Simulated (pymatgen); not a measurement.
# Simulated neutron powder pattern of CeSiI

CeSiI is trigonal, space group P3̄m1 (No. 164). What is shown is a simulation from the crystal structure: neutrons of 1.1545 Å, from 0° to 50°, kinematic theory, B factors of 0.9 to 1.6 Å². Lines under 0.5 % of the strongest are left out.

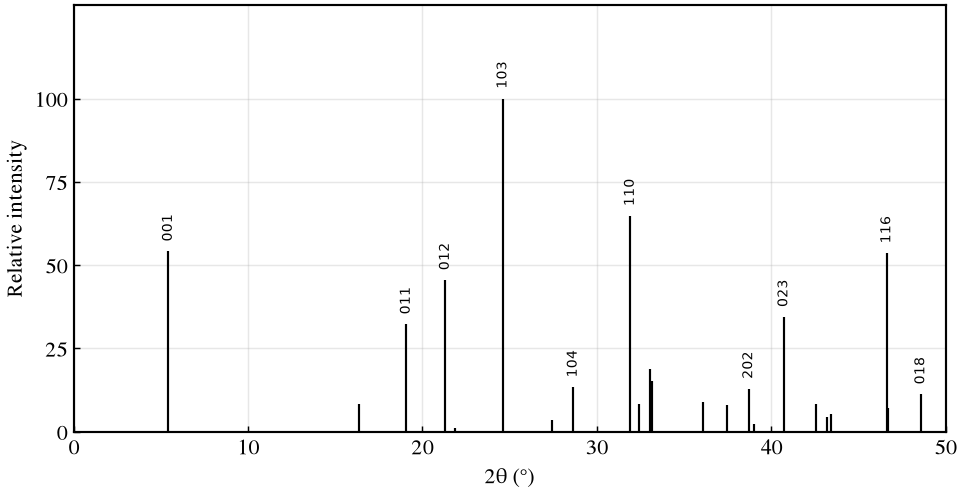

## Questions

1. Where would the line at 19.08° stand with neutrons of 1.54 Å?
2. What d belongs to the highest line, at 2θ = 24.62°?
3. (110) stands at 31.93° and (001) at 5.44°. What are a and c of this trigonal cell?

## Answers

1. The spacing stays at 3.483 Å, so sin θ = 1.54 / (2 × 3.483) = 0.2211 and 2θ = 25.5°.
2. d = λ / (2 sin θ) = 1.1545 / (2 × sin 12.310°) = 2.708 Å; the planes are (103).
3. (110) gives a = d√(4(h² + hk + k²)/3) = 2.099 × 2.000 = 4.20 Å; (001) gives c = d = 12.168 Å.

Run time: 1.4 s on 1 thread of Arm Neoverse V1, shared host (pymatgen, neutron powder pattern, CeSiI).
